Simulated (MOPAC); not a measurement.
# LiCl (SMILES [Li][Cl]) at PM3

What is the adiabatic ionisation energy of LiCl at PM3? 

The results are computed with MOPAC 23.2.5.

2 further runs of the same task are left out: 2 set aside as unsound or not needed.

**The experiment to reproduce.**

Huber and Herzberg, Constants of Diatomic Molecules quotes, for the gas: bond length 2.02067 Å.

The runs below are set against these values where they give the same quantity.

### Step 1. The structure to begin with

The species is LiCl (2 atoms), meant as a singlet with charge 0. As SMILES, `[Li][Cl]`. All atoms were displaced at random from a relaxed shape. The run starts from this shape.

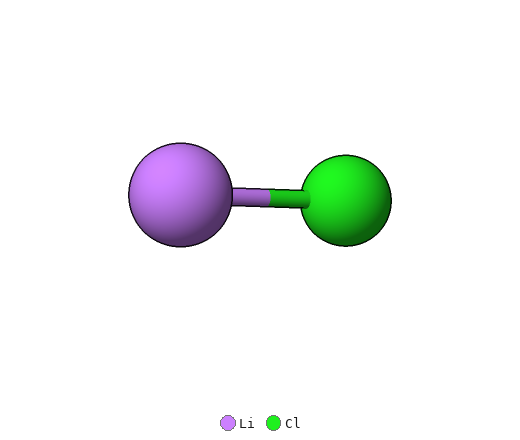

The structure, seen from a chosen angle (lithium purple, chlorine green).

### Step 2. A structure relaxation at PM3

Input file clli.mop:

```
PM3 GNORM=0.01 GRADIENTS CYCLES=300 DISP CHARGE=0 EF SINGLET MULLIK THREADS=1 AUX(PRECISION=6)
job ClLi
[Li][Cl]
Li     0.844762    -0.310634     0.427819
Cl    -0.834753     0.298418    -0.419471
```

Started as:

```
$ mopac clli.mop
```

clli.out:

```text
MOPAC v23.2.5
PM3 CALCULATION RESULTS
[...]
 *  GNORM      - EXIT WHEN GRADIENT NORM DROPS BELOW 0.010
[...]
           Empirical Formula: Li Cl  =     2 atoms
      MOLECULAR POINT GROUP   :   C*v
[...]
 CYCLE:     1 TIME:   0.008 TIME LEFT:  2.00D  GRAD.:    19.496 HEAT: -47.30994
[...]
 CYCLE:     5 TIME:   0.000 TIME LEFT:  2.00D  GRAD.:     0.005 HEAT: -47.97197
[...]
     SCF FIELD WAS ACHIEVED
[...]
                              SUM =        -47.97197 KCAL/MOL = FINAL HEAT OF FORMATION
          TOTAL ENERGY            =       -325.49795 EV
          ELECTRONIC ENERGY       =       -365.35790 EV
          CORE-CORE REPULSION     =         39.85995 EV
          COSMO AREA              =         79.27 SQUARE ANGSTROMS
          COSMO VOLUME            =         62.78 CUBIC ANGSTROMS
          GRADIENT NORM           =          0.00484          =       0.00342 PER ATOM
          IONIZATION POTENTIAL    =          9.680448 EV
          HOMO LUMO ENERGIES (EV) =         -9.680 -1.191
          NO. OF FILLED LEVELS    =          4
          MOLECULAR WEIGHT        =         42.3930         POINT GROUP:  C*v
[...]
                             CARTESIAN COORDINATES
   1   Li        0.822368644    -0.294504685     0.373196883
   2   Cl       -0.812359644     0.282288685    -0.364848883
           Empirical Formula: Li Cl  =     2 atoms
      MOLECULAR POINT GROUP   :   C*v
[...]
              NET ATOMIC CHARGES AND DIPOLE CONTRIBUTIONS
  ATOM NO.   TYPE          CHARGE      No. of ELECS.   s-Pop       p-Pop
    1         Li           0.568327        0.4317     0.08999     0.34169
    2         Cl          -0.568327        7.5683     1.93954     5.62879
 DIPOLE           X         Y         Z       TOTAL
 POINT-CHG.     4.462    -1.575     2.015     5.143
 HYBRID         1.212    -0.428     0.547     1.396
 SUM            5.674    -2.002     2.562     6.540
[...]
 * JOB ENDED NORMALLY *
[...]
```

Wall time 0.04 s (1 thread of Arm Neoverse N1, shared host).

The path in brief:

| step | energy from the first frame kept (eV) | largest force (eV/Å) |
| --- | --- | --- |
| 0 | 0.0000 | 0.5978 |
| 1 | -0.0223 | 0.2905 |
| 2 | -0.0287 | 0.0099 |
| 3 | -0.0287 | 0.0016 |
| 4 | -0.0287 | 0.0001 |

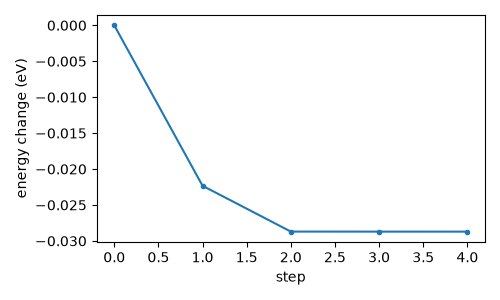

Energy along the run.

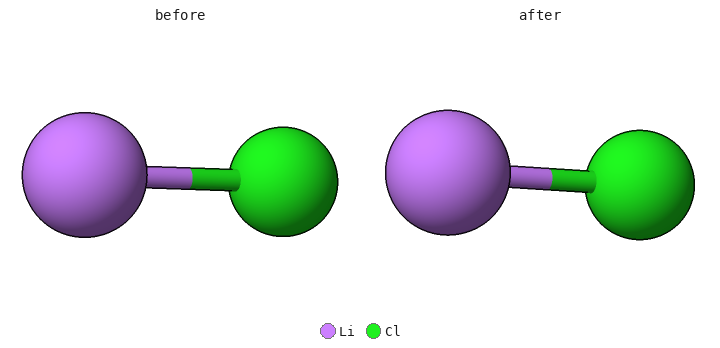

Before and after, at one scale.

After the run. Bond lengths: Li1–Cl2 1.884 Å.

### Step 3. The doublet cation: a structure relaxation at PM3

Input file job.mop:

```
pm3 disp cycles=300 charge=1 gnorm=0.05 uhf doublet aux(precision=6) t=10m threads=1
ClLi optimise

Li     0.822369 1    -0.294505 1     0.373197 1
Cl    -0.812360 1     0.282289 1    -0.364849 1
```

Started as:

```
$ mopac job.mop
```

job.out:

```text
MOPAC v23.2.5
PM3 CALCULATION RESULTS
[...]
 *  GNORM      - EXIT WHEN GRADIENT NORM DROPS BELOW 0.050
[...]
           Empirical Formula: Li Cl  =     2 atoms
      MOLECULAR POINT GROUP   :   C*v
[...]
 CYCLE:     1 TIME:   0.000 TIME LEFT: 10.00M  GRAD.:    69.340 HEAT:  170.9693
[...]
 CYCLE:    12 TIME:   0.000 TIME LEFT: 10.00M  GRAD.:     0.029 HEAT:  163.7752
[...]
     SCF FIELD WAS ACHIEVED
[...]
                              SUM =        163.77519 KCAL/MOL = FINAL HEAT OF FORMATION
          TOTAL ENERGY            =       -316.31572 EV
          ELECTRONIC ENERGY       =       -351.91090 EV
          CORE-CORE REPULSION     =         35.59518 EV
          COSMO AREA              =         83.20 SQUARE ANGSTROMS
          COSMO VOLUME            =         66.45 CUBIC ANGSTROMS
          GRADIENT NORM           =          0.02919          =       0.02064 PER ATOM
          IONIZATION POTENTIAL    =         16.110835 EV
          ALPHA SOMO LUMO (EV)    =        -16.129 -5.439
          BETA  SOMO LUMO (EV)    =        -16.111 -8.746
          NO. OF ALPHA ELECTRONS  =          4
          NO. OF BETA  ELECTRONS  =          3
          MOLECULAR WEIGHT        =         42.3930         POINT GROUP:  C*v
[...]
                             CARTESIAN COORDINATES
   1   Li        0.917350028    -0.367142027     0.514291652
   2   Cl       -0.907341028     0.354926027    -0.505943652
           Empirical Formula: Li Cl  =     2 atoms
      MOLECULAR POINT GROUP   :   C*v
[...]
              NET ATOMIC CHARGES AND DIPOLE CONTRIBUTIONS
  ATOM NO.   TYPE          CHARGE      No. of ELECS.   s-Pop       p-Pop
    1         Li           0.802829        0.1972     0.05362     0.14355
    2         Cl           0.197171        6.8028     1.95757     4.84525
 DIPOLE           X         Y         Z       TOTAL
 POINT-CHG.     5.602    -2.217     3.132     6.790
 HYBRID         0.876    -0.347     0.490     1.062
 SUM            6.478    -2.563     3.622     7.851
[...]
                    (S**2)  =    0.750096
[...]
 * JOB ENDED NORMALLY *
[...]
```

Run time: 0.04 s. Hardware: 1 thread of Arm Neoverse N1, shared host.

Steps, from the record of the run:

| step | energy from the first frame kept (eV) | largest force (eV/Å) |
| --- | --- | --- |
| 0 | 0.0000 | 2.1262 |
| 1 | -0.2494 | 0.8422 |
| 2 | -0.3077 | 0.1256 |
| 3 | -0.3098 | 0.0440 |
| 4 | -0.3106 | 0.0188 |
| 5 | -0.3110 | 0.0156 |
| 6 | -0.3114 | 0.0121 |
| 7 | -0.3117 | 0.0108 |
| 8 | -0.3119 | 0.0087 |
| 9 | -0.3120 | 0.0020 |
| 10 | -0.3120 | 0.0079 |
| 11 | -0.3120 | 0.0009 |

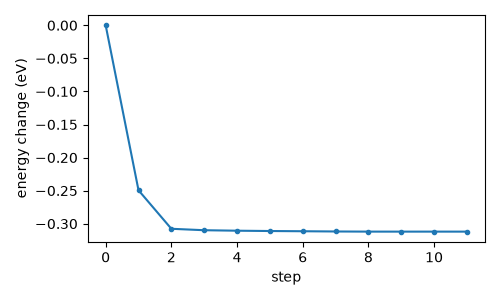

Energy along the run.

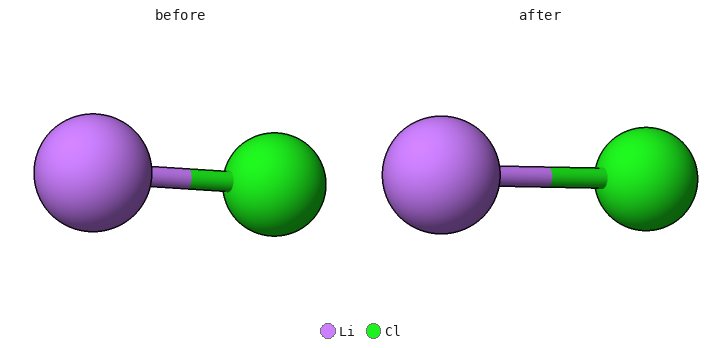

Before and after, at one scale.

After the run. Bond lengths: Li1–Cl2 2.212 Å.

### Step 4. What came out

Level: PM3.

```
                                                               quantity           value
                                    run 1, PM3: total energy at the end    -11.96183 Eh
                                              run 1, PM3: dipole moment          6.54 D
                                                run 1, PM3: HOMO energy        -9.68 eV
                                                run 1, PM3: LUMO energy        -1.19 eV
                                              run 1, PM3: HOMO–LUMO gap         8.49 eV
                                                run 1, PM3: bond length         1.884 Å
                                          run 1, PM3: heat of formation  -48.0 kcal/mol
                                doublet cation: total energy at the end    -11.62439 Eh
                             doublet cation: HOMO energy (over α and β)       -16.11 eV
                             doublet cation: LUMO energy (over α and β)        -8.75 eV
                                            doublet cation: bond length         2.212 Å
                                      doublet cation: heat of formation  163.8 kcal/mol
                                                   doublet cation: ⟨S²⟩           0.750
adiabatic ionisation energy (to the doublet cation, no zero-point term)        9.182 eV
```

In words: The adiabatic ionisation energy (to the doublet cation, no zero-point term) is 9.18 eV (212 kcal/mol). The optimisation (run 1, PM3) took 4 steps and changed the energy by -0.029 eV. Experiment gives 2.021 Å for the bond length (Huber and Herzberg, Constants of Diatomic Molecules), so the computed value is 0.137 Å (7 %) too low. The optimisation (doublet cation) took 11 steps and changed the energy by -0.312 eV.
